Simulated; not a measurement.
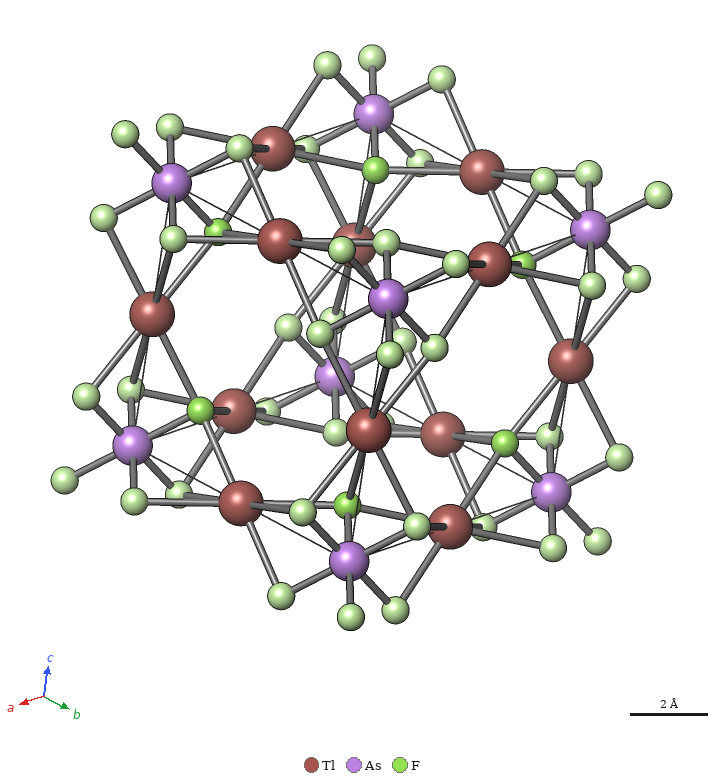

**Figure 1.** The input geometry (ball-and-stick view of the cell of the calculation, seen at an oblique angle; neighbours outside the cell are drawn fainter). An atom can appear more than once, as a periodic image.

## Single-point calculation, with input and output: Tl$_{3}$AsF$_{6}$

The run: single-point calculation of Tl$_{3}$AsF$_{6}$ (10 atoms in the cell). Method and program: DFT PBE, scalar-relativistic, plane waves, PAW, no spin polarisation.

The structure derives from a Materials Project entry. Figures and captions count atoms from 1; the log counts them from 0 in places.

The input:
```yaml
crystal:
  lattice:
    - [7.1140962321, 0.0, 0.0]
    - [-1.5182344429, 6.9586328246, 0.0]
    - [-1.3740362816, -1.6466657856, 6.8362585784]
  atoms:
    - { symbol: Tl, position: [0.0, 0.0, 0.5] }
    - { symbol: Tl, position: [0.0, 0.5, 0.0] }
    - { symbol: Tl, position: [0.5, 0.0, 0.0] }
    - { symbol: As, position: [0.0, 0.0, 0.0] }
    - { symbol: F, position: [0.792396, 0.059261, 0.784965] }
    - { symbol: F, position: [0.207604, 0.940739, 0.215035] }
    - { symbol: F, position: [0.076922, 0.794721, 0.796805] }
    - { symbol: F, position: [0.923078, 0.205279, 0.203195] }
    - { symbol: F, position: [0.787478, 0.782693, 0.061059] }
    - { symbol: F, position: [0.212522, 0.217307, 0.938941] }
basis:
  ecutwfc: 420
  fft_grid_basis: typed
kpoints:
  mp_grid: { grid: [4, 4, 4] }
hamiltonian:
  xc: pbe
  pseudopotentials: { kind: paw }
scf:
  occupations: { method: gaussian, width: 0.05 }
output:
  forces: true
  stress: true
  eigenvalues: true
  bader: true
  write_density: true
  volumetric_format: npy
  elf: true
```

Machine: 2 threads of Arm Neoverse N1, 98 GiB of memory available, shared host.

Launch command:
```bash
dft run input.yaml --threads 2 --pin off --max-ram 4096MiB --backend cpu --events-out ev --progress --plain --runs-dir out
```

Log:
```
Engine: dft, aarch64-unknown-linux-gnu
Pseudopotentials: kind: paw
Pseudopotential: Tl, paw, valence charge 13, recommended cutoff 420 eV (normal), Tl.paw
Pseudopotential: As, paw, valence charge 15, recommended cutoff 420 eV (normal), As.paw
Pseudopotential: F, paw, valence charge 7, recommended cutoff 420 eV (normal), F.paw
Functional definition: PBE
  parameter kappa = 0.804
  parameter beta = 0.06672455060314922
  exchange = pbe_x(kappa = kappa, mu = beta*pi^2/3)
  correlation = pbe_c(beta = beta)
Crystal: 10 atoms, lattice volume = 338.425 Å³
Basis set: ecut = 420 eV, 6587 PW (Γ), exchange–correlation on 96×96×96 points (8 copies of the dense FFT grid, shifted against one another)
Bands: 58, of which v1, the nominal top of the filled ones, is band 48 counted from 1 (47 counted from 0)
Symmetry: 2 space group operations
Space group: P-1 (ITA 2), of the structure as read, at distance tolerance 7.0e-5 Å
k-points: 36 of 64
Non-local potential: Tl, projectors of the file, l = 0: 2, l = 1: 2, l = 2: 2, l = 3: 1
Non-local potential: As, projectors of the file, l = 0: 2, l = 1: 2, l = 2: 3, l = 3: 1
Non-local potential: F, projectors of the file, l = 0: 2, l = 1: 2, l = 2: 1
PAW form: soft (Blöchl's): semilocal exchange-correlation on the pseudo side does not see the compensation charge
PAW one-centre angular grid: Tl, 590 points (default); XC on 64 Gauss nodes
PAW one-centre angular grid: As, 590 points (default); XC on 64 Gauss nodes
PAW one-centre angular grid: F, 110 points (default); XC on 64 Gauss nodes
Initial density: superposition of atomic densities (neutral atoms: chi_scale 0, normalization atom), corrected by the library's trained network
Initial wavefunctions: pseudopotential atomic-orbital guess
Functional: x = pbe(κ = 0.804, μ = 0.2195149727645171), c = pbe(β = 0.06672455060314922)
SCF iter   1: F=—  HF=-44040.295272 eV  |F-HF|=—  |Δ(HF+E_count)|=         —  Δρ=2.25e-3  dr2=4.20e-2  ethr=1.77e-3  ⟨swp⟩=5.9  Hψ=8111  notcnv=0  defer=5
preconditioner: auto → Resta (q_TF=auto, 2.212 Å⁻¹)  ε∞=3.1  [insulator: Δε(μ)=3.000 eV  Ē_g=12.785 eV  σ=0.050 eV  W_gap=1.00  n_scr=62 (ndim 8)  ℏωp=18.7 eV  f_vac=0.450  D(μ)=0.00/eV (n_scr^D=0)  ε∞_Penn≈3.1]
SCF iter   2: F=—  HF=-44040.283901 eV  |F-HF|=—  |Δ(HF+E_count)|=   1.14e-2  Δρ=1.27e-3  dr2=1.11e-2  ethr=4.37e-5  ⟨swp⟩=2.1  Hψ=2939  notcnv=0  defer=43
SCF iter   3: F=—  HF=-44040.281073 eV  |F-HF|=—  |Δ(HF+E_count)|=   2.83e-3  Δρ=1.04e-3  dr2=3.04e-3  ethr=1.15e-5  ⟨swp⟩=2.0  Hψ=2927  notcnv=0  defer=43
SCF iter   4: F=—  HF=-44040.280347 eV  |F-HF|=—  |Δ(HF+E_count)|=   7.27e-4  Δρ=2.52e-4  dr2=2.23e-4  ethr=3.16e-6  ⟨swp⟩=2.1  Hψ=3419  notcnv=0  defer=43
SCF iter   5: F=—  HF=-44040.280339 eV  |F-HF|=—  |Δ(HF+E_count)|=   7.17e-6  Δρ=5.68e-5  dr2=1.66e-5  ethr=2.32e-7  ⟨swp⟩=2.0  Hψ=3716  notcnv=0  defer=43
SCF iter   6: F=—  HF=-44040.280554 eV  |F-HF|=—  |Δ(HF+E_count)|=   2.15e-4  Δρ=3.26e-5  dr2=3.25e-6  ethr=1.73e-8  ⟨swp⟩=2.0  Hψ=3823  notcnv=0  defer=133
SCF iter   7: F=—  HF=-44040.280555 eV  |F-HF|=—  |Δ(HF+E_count)|=   3.14e-7  Δρ=2.64e-5  dr2=1.70e-6  ethr=3.38e-9  ⟨swp⟩=2.0  Hψ=3683  notcnv=0  defer=133
SCF iter   8: F=-44040.280554 eV  HF=-44040.280554 eV  |F-HF|=3.41e-8  |Δ(HF+E_count)|=   3.21e-7  Δρ=4.57e-6  dr2=8.46e-8  ethr=1.04e-10  ⟨swp⟩=8.0  Hψ=10005  notcnv=0
SCF 1 converged in 8 iterations: F = -44040.280554 eV  dr2 = 8.46e-8
  greatest PAW one-centre occupation: 1.000 electrons in one spin orbital (limit 2), on the As atom at site 3 (counted from 0), in its partial waves of l = 2
SCF converged after 8 iterations
Free energy (F): -44040.280554 eV
Harris-Foulkes:  -44040.280554 eV  (|F-HF|=3.41e-8)
Internal energy: -44040.280554 eV  (E = F + TS)
E sigma→0 (E₀):  -44040.280554 eV
Fermi energy:    1.815489 eV
--- Per-component energies (eV) ---
  E_band       = -1025.668097
  E_kinetic    = 2326.132289
  E_local      = -15432.595672  (includes V_loc(G=0)·N_el)
  E_nonlocal   = 723.515881
  E_hartree    = 6719.020014
  E_xc         = -1250.067200
  E_vxc        = -1116.803222  (∫ρ·V_xc dr)
  E_paw        = -33518.535878  (= ΣΔE_a)
  E_vpaw       = -963.985507  (= ΣTr[D̂ρ^β])
  E_aug_tail   = 0.012368  (compensation charges beyond the density's cutoff)
  E_ewald      = -3607.762358
  E_smearing   = -0.000000  (= −TS)
  E_closure    = -0.000000  (closes the sum)
  Σ components = -44040.280554   (vs F -44040.280554, Δ=0.00e0)
--- Forces (eV/Å), atoms counted from 1 ---
  atom   1  Tl     0.00000000     0.00000000     0.00000000
  atom   2  Tl     0.00000000     0.00000000     0.00000000
  atom   3  Tl     0.00000000     0.00000000     0.00000000
  atom   4  As     0.00000000     0.00000000     0.00000000
  atom   5  F     -0.00704577     0.00062859     0.04830070
  atom   6  F      0.00704577    -0.00062859    -0.04830070
  atom   7  F     -0.03342645     0.04949460     0.01957971
  atom   8  F      0.03342645    -0.04949460    -0.01957971
  atom   9  F      0.03225353     0.07744173     0.00061654
  atom  10  F     -0.03225353    -0.07744173    -0.00061654
  max |Σ_I F_I| component: 0.00e0 eV/Å
--- Stress (GPa, compression-positive) ---
       -0.041170       0.018553       0.009862
        0.018553      -0.035347      -0.002594
        0.009862      -0.002594      -0.080028
  P = ⅓ Tr σ = -0.0522 GPa (-0.522 kbar)
--- Band table (eV; the first three rows and the last of 36) ---
  k-point 0: bands = ["-35.5361", "-35.5330", "-35.5324", "-35.5312", "-35.5283", "-21.6023", "-21.2476", "-21.2192", "-21.1372", "-21.0567", "-21.0111", "-9.6223", "-9.4984", "-9.4934", "-9.4621", "-9.4547", "-9.4356", "-9.4340", "-9.4140", "-9.3958", "-9.3825", "-9.3703", "-9.3613", "-9.3469", "-9.3212", "-9.3150", "-9.0972", "-4.6062", "-4.5947", "-4.5713", "-4.5601", "-4.3021", "-3.5195", "-2.8554", "-2.7664", "-2.7292", "-2.7113", "-2.6857", "-2.6658", "-2.4600", "-2.4151", "-2.3139", "-2.0522", "-2.0039", "-1.9708", "-0.9750", "-0.9256", "0.2148", "3.6417", "3.6538", "4.1425", "4.5775", "5.0625", "5.0672", "5.5532", "5.9185", "6.3926", "6.4638"]
  k-point 1: bands = ["-35.5361", "-35.5330", "-35.5324", "-35.5312", "-35.5283", "-21.6004", "-21.2485", "-21.2215", "-21.1376", "-21.0558", "-21.0106", "-9.6002", "-9.4960", "-9.4916", "-9.4620", "-9.4537", "-9.4352", "-9.4336", "-9.4133", "-9.3966", "-9.3807", "-9.3735", "-9.3629", "-9.3472", "-9.3273", "-9.3188", "-9.1188", "-4.7177", "-4.6013", "-4.5646", "-4.3734", "-4.2955", "-3.6756", "-2.8361", "-2.8139", "-2.7522", "-2.7297", "-2.6630", "-2.4867", "-2.4334", "-2.3677", "-2.2912", "-2.1100", "-2.0050", "-1.9759", "-1.0746", "-0.9367", "0.2144", "3.7498", "3.7812", "4.1339", "4.6209", "4.9289", "5.0083", "5.4057", "5.9743", "6.2978", "6.5419"]
  k-point 2: bands = ["-35.5361", "-35.5330", "-35.5324", "-35.5312", "-35.5283", "-21.5984", "-21.2493", "-21.2237", "-21.1380", "-21.0549", "-21.0102", "-9.5740", "-9.4937", "-9.4903", "-9.4618", "-9.4528", "-9.4350", "-9.4330", "-9.4172", "-9.3928", "-9.3781", "-9.3776", "-9.3651", "-9.3474", "-9.3341", "-9.3241", "-9.1411", "-4.7579", "-4.6014", "-4.5668", "-4.3054", "-4.1950", "-3.8556", "-2.8875", "-2.7873", "-2.7298", "-2.7139", "-2.6579", "-2.4596", "-2.3813", "-2.3065", "-2.2201", "-2.1733", "-2.0056", "-1.9796", "-1.1922", "-0.9465", "0.2142", "3.7814", "3.9013", "4.4287", "4.5087", "4.8461", "4.9253", "5.4380", "5.5739", "6.3352", "6.3494"]
  k-point 35: bands = ["-35.5361", "-35.5330", "-35.5324", "-35.5312", "-35.5283", "-21.5909", "-21.2544", "-21.2258", "-21.1437", "-21.0529", "-21.0074", "-9.4992", "-9.4928", "-9.4634", "-9.4546", "-9.4426", "-9.4387", "-9.4123", "-9.4105", "-9.4021", "-9.3804", "-9.3801", "-9.3775", "-9.3565", "-9.3311", "-9.3106", "-9.2937", "-4.8680", "-4.8322", "-4.3436", "-3.9077", "-3.8696", "-3.4296", "-3.4290", "-3.3919", "-3.0216", "-2.8250", "-2.7828", "-2.4290", "-2.3437", "-2.2811", "-2.2521", "-2.0936", "-2.0232", "-1.4773", "-0.9579", "-0.9342", "0.1268", "3.4130", "3.4394", "4.2124", "4.9530", "5.0688", "5.6307", "5.6896", "5.6990", "5.8287", "6.3854"]
--- Bader charges: 10 sites ---
  site symbol  charge [e]  shift [e]
     0     Tl      0.8674     0.0000
     1     Tl      0.8653     0.0000
     2     Tl      0.8658     0.0000
     3     As      1.8997     0.0009
     4      F     -0.7497     0.0002
     5      F     -0.7497     0.0002
     6      F     -0.7504     0.0001
     7      F     -0.7504     0.0001
     8      F     -0.7490     0.0002
     9      F     -0.7490     0.0002
  estimated error of the sums over rays = 2.5e-4 e
```

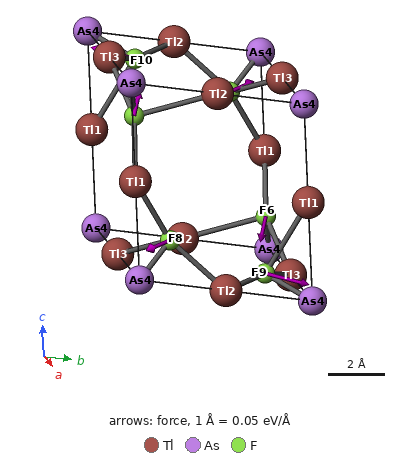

**Figure 2.** Forces on the atoms as pink arrows (ball-and-stick view of the cell of the calculation, seen slightly off an axis; atoms are numbered from 1 in the order of the input). The largest act on F9, F10 (0.08 eV/Å); F7, F8 (0.06 eV/Å); F5, F6 (0.05 eV/Å). The geometry is not a stationary point of this energy.

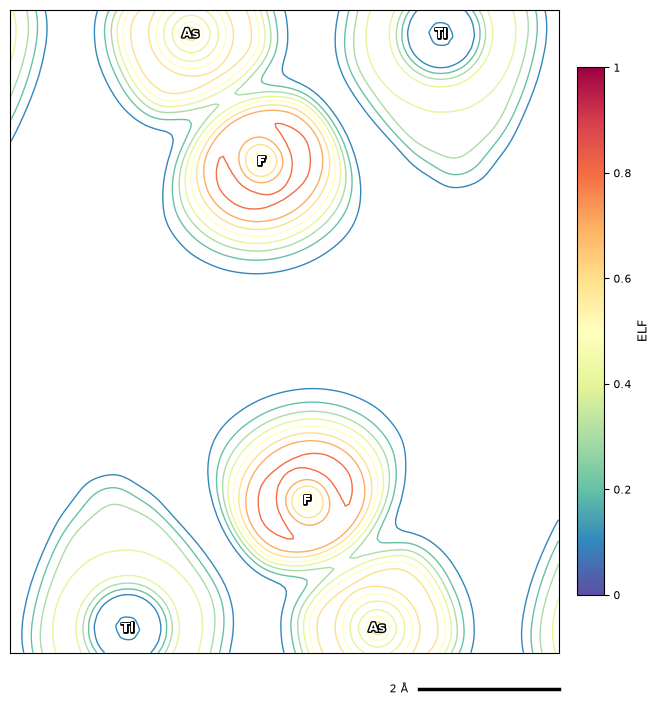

**Figure 3.** Electron localisation function on the (11̄0) plane of the conventional cell. As–F (2.09 Å): the ELF peaks at about 0.80 between the atoms. The fields are those of the smooth PAW valence density.

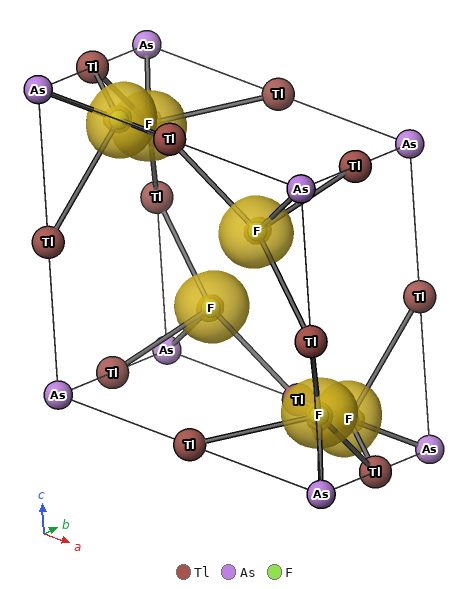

**Figure 4.** Isosurface of the electron localisation function at 0.7 (yellow), seen slightly off an axis. Only the valence region is drawn (cores and ρ < 0.01 e/Å³ removed). Sticks mark near contacts. The outline is the cell set on symmetry axes. Profiles from the grid: As–F (2.09 Å): the ELF peaks at about 0.80 between the atoms.

Results in brief:

- outcome: converged
- space group (tolerance 0.01 Å): P-1 (2)
- electrons treated: 96
- free energy: −44040.2806 eV
- Fermi energy: 1.815 eV
- gap on the k-point mesh: 3.20 eV
- pressure: −0.05 GPa
- largest force (length of the vector): 0.084 eV/Å
- wall time: 95 s (CPU time 3.1 min)
- peak memory: 0.87 GiB

Notes:

Spin–orbit coupling is left out, which matters for Tl.
